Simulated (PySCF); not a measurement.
# C3H6O (propylene oxide) at 6 levels

We compute a comparison of 6 runs (B3LYP/6-31G*, BHLYP/def2-SVP, BLYP/def2-SVP, M06-2X/def2-SVP, PBE0/def2-SVP, wB97M-V/def2-SVP) of C3H6O (propylene oxide). 

The calculation is run with PySCF 2.14.0.

1 further run of the same task is left out (set aside as unsound or not needed).

**What is known from experiment.**

Propylene oxide is a strained C–C–O ring with a methyl group on one carbon, which makes the molecule a chiral asymmetric top with a hindered threefold rotor.

The overall shape is fixed by the rotational constants, given here in Watson's A-reduction. For the main isotopologue in its first excited torsional state, v₂₄ = 1, millimetre and submillimetre spectra of the vapour at room temperature give A = 18014.52121 ± 0.00033, B = 6670.114709 ± 0.000091 and C = 5944.996211 ± 0.000098 MHz with the ERHAM program [2]. An XIAM fit shifts B up and C down by about 0.7 MHz each [2], far more than the fit errors.

With the ring CH₂ group deuterated (CH₃CHCD₂O), millimetre-wave spectra of the racemic gas give ground-state values of A = 15916.94408 ± 0.00033, B = 6246.89029 ± 0.00057 and C = 5545.60017 ± 0.00058 MHz from an XIAM fit [1]. Both sets include vibrational averaging, which typically lowers such constants by up to about 1 % from those of the equilibrium structure.

The methyl group turns against a barrier V₃ derived from torsional splittings. For the main isotopologue, earlier work quoted in the papers gives 895 ± 5 cm⁻¹ [1] and, for the ground state, 892.71 ± 0.58 cm⁻¹ [1, 2]. The first excited torsional state gives 894.508 ± 0.026 cm⁻¹ in an XIAM fit with the reduced rotational constant F₀ fixed [2], and 898.661 ± 0.089 cm⁻¹ in a quoted analysis [1]. The deuterated species gives 882.8 ± 1.7 cm⁻¹ with that constant fitted, which directly affects V₃ [1]. Since the Born–Oppenheimer potential is the same for both isotopologues, the lower value must reflect the effective model or vibrational averaging, not a different electronic barrier.

The polar ring gives dipole components of 0.95, 1.67 and 0.56 D along the principal axes a, b and c, quoted from earlier work [2].

Sources

[1] "The Millimeter-Wave Spectrum of Doubly Deuterated Propylene Oxide CH$_3$CHCD$_2$O" (2021, arXiv:2104.08151)
[2] "Deciphering the Rotational Spectrum of the First Excited Torsional State of Propylene Oxide" (2021, arXiv:2105.10248)

This is context; the session makes no direct comparison.

## Step 1: The structure to begin with

The species is C3H6O (10 atoms), meant as a singlet with charge 0. SMILES: `CC1CO1`. The shape is that of a PBE0-D4/def2-TZVP optimisation.

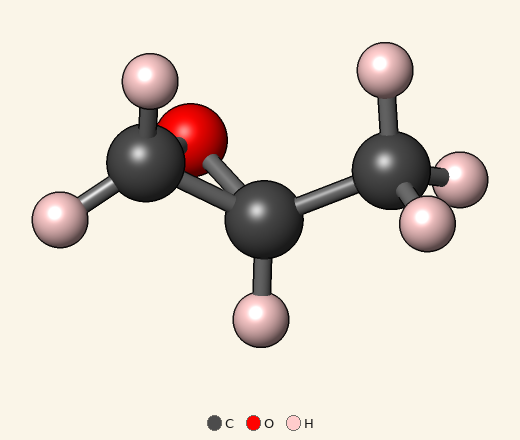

The structure, seen from a chosen angle (carbon dark grey, oxygen red, hydrogen pink).

## Step 2: The energy at B3LYP/6-31G(d) (spherical functions) (run 1)

The input, run.py:

```python
# CC1CO1
from pyscf import gto, dft

mol = gto.M(
    atom='''
C    0.210800   0.403200  -1.162600
C    0.448800  -0.233800   0.169000
C   -0.546800  -0.202400   1.234900
O   -0.330600  -1.380700   0.475800
H   -0.858600   0.462700  -1.372600
H    0.629100   1.412900  -1.185300
H    0.685000  -0.176600  -1.958300
H    1.492600  -0.328400   0.468200
H   -1.496300   0.297800   1.056000
H   -0.234000  -0.254600   2.274900
''',
    max_memory=1860,
    verbose=3,
    spin=0,
    basis='6-31g*',
)

calc0 = dft.RKS(mol)
calc0.xc = 'b3lyp'
calc0.grids.level = 5
calc0.conv_tol = 1e-10
calc0.kernel()
if not calc0.converged:
    calc0 = calc0.newton().run(calc0.mo_coeff, calc0.mo_occ)

e_tot = calc0.e_tot
print('E = %.10f Eh' % e_tot)
```

Started as:

```console
$ OMP_NUM_THREADS=1 python run.py
```

What it wrote:

```text
converged SCF energy = -193.104405075609
E = -193.1044050756 Eh
```

It took 19 s on 1 thread of Intel Xeon at 2.70GHz, shared host; peak memory 0.35 GiB.

## Step 3: A single-point energy at BHLYP/def2-SVP (run 2)

The input, job.py:

```python
# CC1CO1
from pyscf import gto, dft

system = gto.Mole()
system.atom = '''
C      0.210800     0.403200    -1.162600
C      0.448800    -0.233800     0.169000
C     -0.546800    -0.202400     1.234900
O     -0.330600    -1.380700     0.475800
H     -0.858600     0.462700    -1.372600
H      0.629100     1.412900    -1.185300
H      0.685000    -0.176600    -1.958300
H      1.492600    -0.328400     0.468200
H     -1.496300     0.297800     1.056000
H     -0.234000    -0.254600     2.274900
'''
system.max_memory = 1860
system.charge = 0
system.basis = 'def2-svp'
system.verbose = 3
system.build()

myscf = dft.RKS(system)
myscf.xc = 'bhandhlyp'
myscf.grids.level = 5
myscf.conv_tol = 1e-10
myscf.kernel()
if not myscf.converged:
    myscf = myscf.newton().run(myscf.mo_coeff, myscf.mo_occ)

e_tot = myscf.e_tot
print('E = %.10f Eh' % e_tot)
```

Started as:

```console
$ OMP_NUM_THREADS=1 python job.py
```

What it wrote:

```text
converged SCF energy = -192.845608856868
E = -192.8456088569 Eh
```

Run time: 27 s. Hardware: 1 thread of Intel Xeon at 2.70GHz, shared host; peak memory 0.43 GiB.

Runs 3 to 5 aren't shown in full; the table further down has their settings and results.

## Step 4: The energy at wB97M-V/def2-SVP (run 6)

The input, input.xyz:

```xyz
10
C3H6O
C      0.210800     0.403200    -1.162600
C      0.448800    -0.233800     0.169000
C     -0.546800    -0.202400     1.234900
O     -0.330600    -1.380700     0.475800
H     -0.858600     0.462700    -1.372600
H      0.629100     1.412900    -1.185300
H      0.685000    -0.176600    -1.958300
H      1.492600    -0.328400     0.468200
H     -1.496300     0.297800     1.056000
H     -0.234000    -0.254600     2.274900
```

The input, run.py:

```python
from pyscf import gto, dft

system = gto.M(
    atom='input.xyz',
    max_memory=1860,
    basis='def2-svp',
    verbose=4,
    spin=0,
)

myscf = dft.RKS(system, xc='wb97m-v')
myscf.conv_tol = 1e-10
myscf.grids.level = 5
myscf.nlcgrids.level = 1
myscf.kernel()
if not myscf.converged:
    myscf = myscf.newton().run(myscf.mo_coeff, myscf.mo_occ)

etot = myscf.e_tot
print('E = %.10f Eh' % etot)
```

Started as:

```console
$ OMP_NUM_THREADS=1 python run.py
```

What it wrote:

```text
PySCF version 2.14.0

[... 88 lines left out ...]
converged SCF energy = -192.870024546167
E = -192.8700245462 Eh
```

Run time: 2 min. Hardware: 1 thread of Intel Xeon at 2.70GHz, shared host; peak memory 0.48 GiB.

## Step 5: All runs side by side

```csv
run,level,nlc grid,energy (Eh),dipole moment (D),HOMO energy (eV),LUMO energy (eV),wall time
1,B3LYP/6-31G* (spherical functions),–,-193.104405,1.93,-7.14,2.91,19 s
2,BHLYP/def2-SVP,–,-192.845609,2.13,-9.29,2.86,27 s
3,BLYP/def2-SVP,–,-192.876989,1.76,-5.69,1.31,26 s
4,M06-2X/def2-SVP,–,-192.870093,2.04,-9.30,2.98,41 s
5,PBE0/def2-SVP,–,-192.742793,1.97,-7.61,2.21,32 s
6,wB97M-V/def2-SVP,1,-192.870025,1.97,-10.05,3.84,2 min
```

## Step 6: What came out

| quantity | value |
| --- | --- |
| run 6: total energy | -192.87002 Eh |
| run 6: dipole moment | 1.97 D |
| run 6: HOMO energy | -10.05 eV |
| run 6: LUMO energy | 3.84 eV |
| run 6: HOMO–LUMO gap | 13.89 eV |

The dipole moment (its size) runs from 1.76 D (BLYP/def2-SVP) to 2.13 D (BHLYP/def2-SVP). The HOMO–LUMO gap runs from 7.00 eV (BLYP/def2-SVP) to 13.89 eV (wB97M-V/def2-SVP). Totals of different functionals can't be ranked against each other. All runs together took 4.4 min, the longest 2 min.
